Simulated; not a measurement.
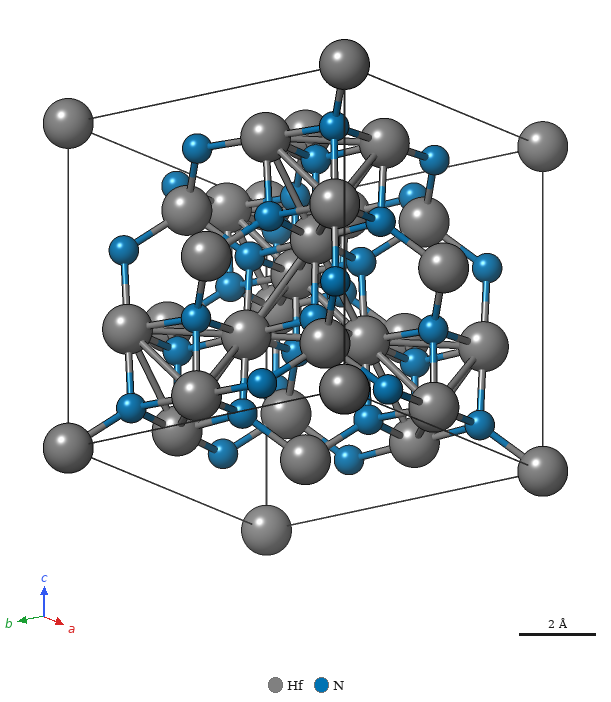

Figure 1. The structure as given in the input (ball-and-stick view of the cell 4 times as large as that of the calculation, set on its symmetry axes, seen at an oblique angle). Near neighbours in the crystal (not all of them lie inside the picture): Hf has 6 Hf at 3.19 Å and 6 N at 2.19 Å; Hf has 4 N at 2.07 Å; N has 4 Hf at 2.07 to 2.19 Å.

# Single-point calculation of Hf$_{3}$N$_{4}$

Hf$_{3}$N$_{4}$ (14 atoms in the cell), computed with DFT r2SCAN, scalar-relativistic, plane waves, PAW, no spin polarisation.

The structure derives from a Materials Project entry. It belongs to a series of runs on one base structure; here: structure listed in a database for this formula (Fd-3m, No. 227).

Input
```yaml
crystal:
  lattice:
    - [0.0, 4.50849417, 4.50849417]
    - [4.50849417, 0.0, 4.50849417]
    - [4.50849417, 4.50849417, 0.0]
  atoms:
    - { symbol: Hf, position: [0.625, 0.625, 0.125] }
    - { symbol: Hf, position: [0.625, 0.625, 0.625] }
    - { symbol: Hf, position: [0.25, 0.25, 0.25] }
    - { symbol: Hf, position: [0.625, 0.125, 0.625] }
    - { symbol: Hf, position: [0.0, 0.0, 0.0] }
    - { symbol: Hf, position: [0.125, 0.625, 0.625] }
    - { symbol: "N", position: [0.86721312, 0.86721312, 0.39836063] }
    - { symbol: "N", position: [0.86721312, 0.39836063, 0.86721312] }
    - { symbol: "N", position: [0.39836063, 0.86721312, 0.86721312] }
    - { symbol: "N", position: [0.86721312, 0.86721312, 0.86721312] }
    - { symbol: "N", position: [0.38278688, 0.38278688, 0.38278688] }
    - { symbol: "N", position: [0.85163937, 0.38278688, 0.38278688] }
    - { symbol: "N", position: [0.38278688, 0.38278688, 0.85163937] }
    - { symbol: "N", position: [0.38278688, 0.85163937, 0.38278688] }
basis:
  ecutwfc: 500
kpoints:
  mp_grid: { grid: [4, 4, 4] }
hamiltonian:
  xc: r2scan
scf:
  occupations: { method: gaussian, width: 0.1 }
  lower_state_search: "off"
output:
  forces: true
  stress: true
  eigenvalues: true
```

Machine: 1 thread of Intel Xeon (Sapphire Rapids), 32 GiB of memory available, shared host.

Command:
```bash
dft run input.yaml --threads 1 --pin off --max-ram 3072MiB --backend cpu --events-out ev --progress --plain --runs-dir out
```

What the program printed
```
Engine: dft, x86_64-unknown-linux-gnu
Pseudopotentials: kind: paw
Pseudopotential: Hf, paw, valence charge 26, recommended cutoff 500 eV (meta_gga), Hf.paw
Pseudopotential: N, paw, valence charge 5, recommended cutoff 500 eV (meta_gga), N.paw
Functional definition: r2SCAN
  parameter k0 = 0.174
  parameter k1 = 0.065
  parameter a1 = 4.9479
  exchange = r2scan_x(k0 = k0, k1 = k1, a1 = a1)
  correlation = r2scan_c
Crystal: 14 atoms, lattice volume = 183.284 Å³
Basis set: ecut = 500 eV, 4645 PW (Γ), exchange–correlation on 192×192×192 points (64 copies of the dense FFT grid, shifted against one another)
Bands: 118, of which v1, the nominal top of the filled ones, is band 98 counted from 1 (97 counted from 0)
Symmetry: 48 space group operations
Space group: Fd-3m (ITA 227), of the structure as read, at distance tolerance 5.7e-5 Å
k-points: 8 of 64
Non-local potential: Hf, projectors of the file, l = 0: 3, l = 1: 2, l = 2: 2, l = 3: 3
Non-local potential: N, projectors of the file, l = 0: 2, l = 1: 2, l = 2: 1
PAW form: soft (Blöchl's): semilocal exchange-correlation on the pseudo side does not see the compensation charge
PAW frozen core: Hf, regenerated for the run's functional (the file was generated under x = pbe(κ = 0.804, μ = 0.2195149727645171), c = pbe(β = 0.06672455060314922))
PAW frozen core: N, regenerated for the run's functional (the file was generated under x = pbe(κ = 0.804, μ = 0.2195149727645171), c = pbe(β = 0.06672455060314922))
PAW one-centre angular grid: Hf, 974 points (default); XC on 160 Gauss nodes
PAW one-centre angular grid: N, 302 points (default); XC on 160 Gauss nodes
Initial density: superposition of atomic densities (neutral atoms: chi_scale 0, normalization atom), corrected by the library's trained network
Initial wavefunctions: pseudopotential atomic-orbital guess
Functional: x = r2scan, c = r2scan; τ floored in thin density (d = 2e-4 eV/Å³)
SCF iter   1: F=-97502.644438 eV  HF=-97502.726855 eV  |F-HF|=8.24e-2  |Δ(HF+E_count)|=         —  Δρ=1.31e-2  dr2=3.16e-1  dr2_τ=1.20e0  ethr=1.77e-3  ⟨swp⟩=5.1  Hψ=2966  notcnv=0  defer=3
preconditioner: auto → Resta (q_TF=auto, 2.759 Å⁻¹)  ε∞=5.2  [insulator: Δε(μ)=1.389 eV  Ē_g=18.212 eV  σ=0.100 eV  W_gap=1.00  n_scr=58 (ndim 8)  ℏωp=37.2 eV  f_vac=0.026  D(μ)=0.00/eV (n_scr^D=0)  ε∞_Penn≈5.2]
SCF iter   2: F=-97502.831898 eV  HF=-97502.858597 eV  |F-HF|=2.67e-2  |Δ(HF+E_count)|=   1.32e-1  Δρ=6.41e-3  dr2=6.64e-2  dr2_τ=8.33e-3  ethr=1.61e-4  ⟨swp⟩=2.0  Hψ=1950  notcnv=0  defer=114
SCF iter   3: F=-97502.853457 eV  HF=-97502.855007 eV  |F-HF|=1.55e-3  |Δ(HF+E_count)|=   3.59e-3  Δρ=3.93e-3  dr2=1.51e-2  dr2_τ=2.12e-3  ethr=3.39e-5  ⟨swp⟩=2.0  Hψ=1390  notcnv=0  defer=74
automatic band count: iteration 3 solves 113 bands in place of 118: the levels show a gap, and the empty bands left out lie too high to hold charge; the band table lists the bands solved (type scf.n_extra_bands for more)
SCF iter   4: F=-97502.855256 eV  HF=-97502.855541 eV  |F-HF|=2.85e-4  |Δ(HF+E_count)|=   5.34e-4  Δρ=1.19e-3  dr2=1.89e-3  dr2_τ=3.63e-4  ethr=7.69e-6  ⟨swp⟩=2.4  Hψ=1530  notcnv=0  defer=74
SCF iter   5: F=-97502.855716 eV  HF=-97502.855689 eV  |F-HF|=2.68e-5  |Δ(HF+E_count)|=   1.48e-4  Δρ=2.51e-4  dr2=8.47e-5  dr2_τ=8.10e-6  ethr=9.66e-7  ⟨swp⟩=2.0  Hψ=1454  notcnv=0  defer=74
SCF iter   6: F=-97502.855535 eV  HF=-97502.855534 eV  |F-HF|=6.75e-7  |Δ(HF+E_count)|=   1.55e-4  Δρ=5.13e-5  dr2=3.59e-6  dr2_τ=3.45e-7  ethr=4.32e-8  ⟨swp⟩=2.0  Hψ=1454  notcnv=0  defer=74
SCF iter   7: F=-97502.855536 eV  HF=-97502.855536 eV  |F-HF|=1.69e-7  |Δ(HF+E_count)|=   2.15e-6  Δρ=1.54e-5  dr2=3.64e-7  dr2_τ=3.01e-8  ethr=1.83e-9  ⟨swp⟩=2.0  Hψ=1604  notcnv=0  defer=74
SCF iter   8: F=-97502.855536 eV  HF=-97502.855536 eV  |F-HF|=1.21e-7  |Δ(HF+E_count)|=   2.92e-8  Δρ=4.62e-6  dr2=4.94e-8  dr2_τ=1.30e-8  ethr=5.10e-11  ⟨swp⟩=9.5  Hψ=4027  notcnv=0
SCF 1 converged in 8 iterations: F = -97502.855536 eV  dr2 = 4.94e-8
  greatest PAW one-centre occupation: 0.998 electrons in one spin orbital (limit 2), on the Hf atom at site 4 (counted from 0), in its partial waves of l = 3
SCF converged after 8 iterations
Free energy (F): -97502.855536 eV
Harris-Foulkes:  -97502.855536 eV  (|F-HF|=1.21e-7)
Internal energy: -97502.855536 eV  (E = F + TS)
E sigma→0 (E₀):  -97502.855536 eV
Fermi energy:    16.637685 eV
--- Per-component energies (eV) ---
  E_band       = 12.632112
  E_kinetic    = 3591.103511
  E_local      = -34535.435066  (includes V_loc(G=0)·N_el)
  E_nonlocal   = -7122.605034
  E_hartree    = 16015.808047
  E_xc         = -2184.454277
  E_vxc        = -2444.348423  (∫ρ·V_xc dr)
  E_paw        = -42745.725916  (= ΣΔE_a)
  E_vpaw       = 8367.335173  (= ΣTr[D̂ρ^β])
  E_aug_tail   = 0.000141  (compensation charges beyond the density's cutoff)
  E_vtau       = 124.973103  (kinetic-family band-sum trace: ∫τ·v_τ [+ j·A + Jᵃ·Aᵃ] dr)
  E_ewald      = -30523.239555
  E_core_change = 1.692614  (= ΣΔE_core)
  E_smearing   = -0.000000  (= −TS)
  E_closure    = 0.000000  (closes the sum)
  Σ components = -97502.855536   (vs F -97502.855536, Δ=0.00e0)
--- Forces (eV/Å), atoms counted from 1 ---
  atom   1  Hf     0.00000000    -0.00000000     0.00000000
  atom   2  Hf     0.00000000    -0.00000000     0.00000000
  atom   3  Hf     0.00000000    -0.00000000     0.00000000
  atom   4  Hf     0.00000000    -0.00000000    -0.00000000
  atom   5  Hf     0.00000000     0.00000000    -0.00000000
  atom   6  Hf     0.00000000    -0.00000000     0.00000000
  atom   7  N     -0.02229038    -0.02229038     0.02229038
  atom   8  N     -0.02229038     0.02229038    -0.02229038
  atom   9  N      0.02229038    -0.02229038    -0.02229038
  atom  10  N      0.02229038     0.02229038     0.02229038
  atom  11  N     -0.02229038    -0.02229038    -0.02229038
  atom  12  N     -0.02229038     0.02229038     0.02229038
  atom  13  N      0.02229038     0.02229038    -0.02229038
  atom  14  N      0.02229038    -0.02229038     0.02229038
  max |Σ_I F_I| component: 6.59e-17 eV/Å
--- Stress (GPa, compression-positive) ---
        1.979298       0.000000       0.000000
       -0.000000       1.979298       0.000000
       -0.000000      -0.000000       1.979298
  P = ⅓ Tr σ = 1.9793 GPa (19.793 kbar)
--- Band table (eV; the first three rows and the last of 8) ---
  k-point 0: bands = ["-46.6873", "-46.6852", "-46.5781", "-46.5346", "-46.5346", "-46.5346", "-15.2852", "-14.9696", "-14.9696", "-14.9696", "-14.8175", "-14.8175", "-14.8175", "-14.7338", "-14.7338", "-14.7338", "-14.6967", "-14.6967", "-14.4534", "-14.4534", "-14.4534", "-14.3944", "-14.3944", "-14.3944", "0.6924", "2.0442", "2.0442", "2.0442", "2.7864", "2.8882", "2.8882", "2.8882", "4.9174", "4.9174", "4.9174", "4.9191", "4.9208", "4.9208", "4.9208", "4.9251", "4.9251", "4.9251", "4.9319", "4.9319", "4.9319", "4.9651", "5.0631", "5.0778", "5.0778", "5.0786", "5.0786", "5.0786", "5.0878", "5.0878", "5.0878", "5.0888", "5.0888", "5.0888", "5.1041", "5.1041", "5.1041", "5.1215", "5.1215", "5.1244", "5.1258", "5.1258", "5.1258", "5.1383", "5.1383", "5.1383", "5.2741", "5.2741", "5.2741", "5.2879", "9.9822", "11.0579", "11.0579", "11.0579", "12.4661", "12.4661", "12.7735", "12.7868", "12.7868", "12.8794", "12.8794", "12.8794", "13.6400", "13.6400", "13.6400", "14.3304", "14.3304", "14.3304", "15.3233", "15.3233", "15.3233", "15.8334", "15.8334", "15.8334", "17.2701", "17.2701", "19.2789", "20.1950", "20.1950", "20.1950", "20.8334", "21.1678", "21.1678", "21.1678", "21.3646", "21.3646", "21.5899", "21.5899", "22.8515"]
  k-point 1: bands = ["-46.6870", "-46.6854", "-46.5737", "-46.5392", "-46.5346", "-46.5346", "-15.2205", "-14.9402", "-14.9402", "-14.9358", "-14.8267", "-14.8267", "-14.7961", "-14.7574", "-14.7318", "-14.7318", "-14.6691", "-14.6691", "-14.5057", "-14.4972", "-14.4972", "-14.4533", "-14.4041", "-14.4041", "0.9704", "1.9746", "2.1400", "2.1400", "2.5336", "2.8014", "2.8014", "2.8942", "4.9178", "4.9183", "4.9183", "4.9196", "4.9209", "4.9220", "4.9220", "4.9239", "4.9239", "4.9248", "4.9299", "4.9299", "4.9321", "4.9640", "5.0664", "5.0781", "5.0781", "5.0784", "5.0851", "5.0851", "5.0879", "5.0879", "5.0903", "5.0933", "5.0933", "5.0938", "5.1041", "5.1041", "5.1047", "5.1199", "5.1234", "5.1234", "5.1251", "5.1289", "5.1289", "5.1331", "5.1331", "5.1382", "5.2205", "5.2507", "5.2507", "5.2738", "10.4204", "11.2279", "11.2279", "11.4230", "12.3972", "12.3972", "12.5441", "12.6826", "12.6826", "12.9040", "12.9895", "12.9895", "13.4810", "13.6087", "13.6087", "14.1061", "14.4798", "14.4798", "14.7926", "14.7926", "14.9488", "15.5708", "15.5854", "15.5854", "18.1111", "18.1111", "19.1925", "20.2223", "20.4214", "20.4214", "20.8717", "20.9158", "20.9158", "21.0580", "21.0580", "21.5486", "21.5486", "21.7620", "22.3657"]
  k-point 2: bands = ["-46.6866", "-46.6857", "-46.5675", "-46.5455", "-46.5346", "-46.5346", "-15.1531", "-14.9149", "-14.9149", "-14.8215", "-14.8212", "-14.8212", "-14.7963", "-14.7384", "-14.7310", "-14.7310", "-14.7210", "-14.6052", "-14.6052", "-14.5907", "-14.5907", "-14.4533", "-14.4098", "-14.4098", "1.4626", "1.9531", "1.9690", "2.2746", "2.2746", "2.6757", "2.6757", "2.9501", "4.9182", "4.9194", "4.9198", "4.9198", "4.9215", "4.9217", "4.9217", "4.9245", "4.9248", "4.9248", "4.9269", "4.9269", "4.9338", "4.9610", "5.0695", "5.0782", "5.0782", "5.0782", "5.0877", "5.0877", "5.0910", "5.0962", "5.0962", "5.0972", "5.0972", "5.1037", "5.1040", "5.1040", "5.1100", "5.1157", "5.1157", "5.1239", "5.1239", "5.1248", "5.1250", "5.1381", "5.1481", "5.1490", "5.1490", "5.2208", "5.2208", "5.2724", "11.1180", "11.4366", "11.4366", "11.8121", "11.9821", "12.3187", "12.3187", "12.7246", "12.7246", "12.8534", "12.8534", "13.3512", "13.4391", "13.6101", "13.7383", "13.7383", "14.0236", "14.3653", "14.3653", "14.5400", "14.5400", "15.4196", "15.4196", "15.7927", "18.7295", "19.1775", "19.1775", "19.9485", "19.9485", "20.2716", "20.4603", "20.4603", "21.2373", "21.2373", "21.3929", "21.7080", "21.7080", "22.2509", "22.3318"]
  k-point 7: bands = ["-46.6861", "-46.6861", "-46.5566", "-46.5566", "-46.5346", "-46.5346", "-14.9826", "-14.9826", "-14.8576", "-14.8576", "-14.8523", "-14.8523", "-14.7747", "-14.7747", "-14.7389", "-14.7389", "-14.6390", "-14.6390", "-14.6025", "-14.6025", "-14.5141", "-14.5141", "-14.4601", "-14.4601", "1.9038", "1.9038", "2.0551", "2.0551", "2.4759", "2.4759", "2.6793", "2.6793", "4.9191", "4.9191", "4.9207", "4.9207", "4.9215", "4.9215", "4.9231", "4.9231", "4.9250", "4.9250", "4.9292", "4.9292", "4.9398", "4.9398", "5.0769", "5.0769", "5.0782", "5.0782", "5.0899", "5.0899", "5.0936", "5.0936", "5.1014", "5.1014", "5.1040", "5.1040", "5.1049", "5.1049", "5.1115", "5.1115", "5.1155", "5.1155", "5.1192", "5.1192", "5.1232", "5.1232", "5.1656", "5.1656", "5.1874", "5.1874", "5.2076", "5.2076", "11.6956", "11.6956", "11.7057", "11.7057", "12.1030", "12.1030", "12.3679", "12.3679", "12.6943", "12.6943", "13.1841", "13.1841", "13.1977", "13.1977", "13.8696", "13.8696", "13.9396", "13.9396", "14.5749", "14.5749", "15.0766", "15.0766", "15.3911", "15.3911", "19.1131", "19.1131", "19.7287", "19.7287", "20.1883", "20.1883", "20.4789", "20.4789", "21.2824", "21.2824", "21.2964", "21.2964", "21.6894", "21.6894", "21.9538"]
```

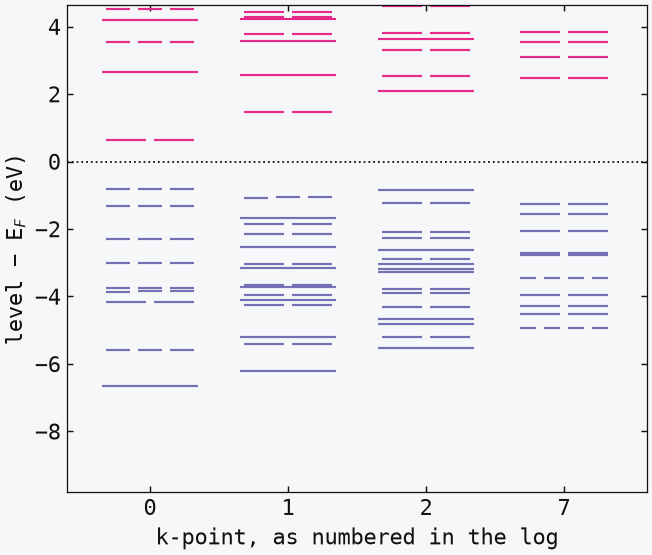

Figure 2. Kohn–Sham levels near the Fermi level (dotted) at the few k-points that the log prints; levels within 0.02 eV of each other stand side by side. Among these points the highest filled and lowest empty levels are 1.44 eV apart; the gap on the full mesh, 1.27 eV, has an edge at a point that isn't printed.

Key numbers

```json
{"quantity": "outcome", "value": "converged"}
{"quantity": "space group (tolerance 0.01 Å)", "value": "Fd-3m (227)"}
{"quantity": "electrons treated", "value": "196"}
{"quantity": "free energy", "value": "−97502.8555 eV"}
{"quantity": "Fermi energy", "value": "16.638 eV"}
{"quantity": "gap on the k-point mesh", "value": "1.27 eV"}
{"quantity": "pressure", "value": "1.98 GPa"}
{"quantity": "largest force (length of the vector)", "value": "0.039 eV/Å"}
{"quantity": "wall time", "value": "16 s"}
{"quantity": "peak memory", "value": "1 GiB"}
```

Notes

Spin–orbit coupling is left out, which matters for Hf.
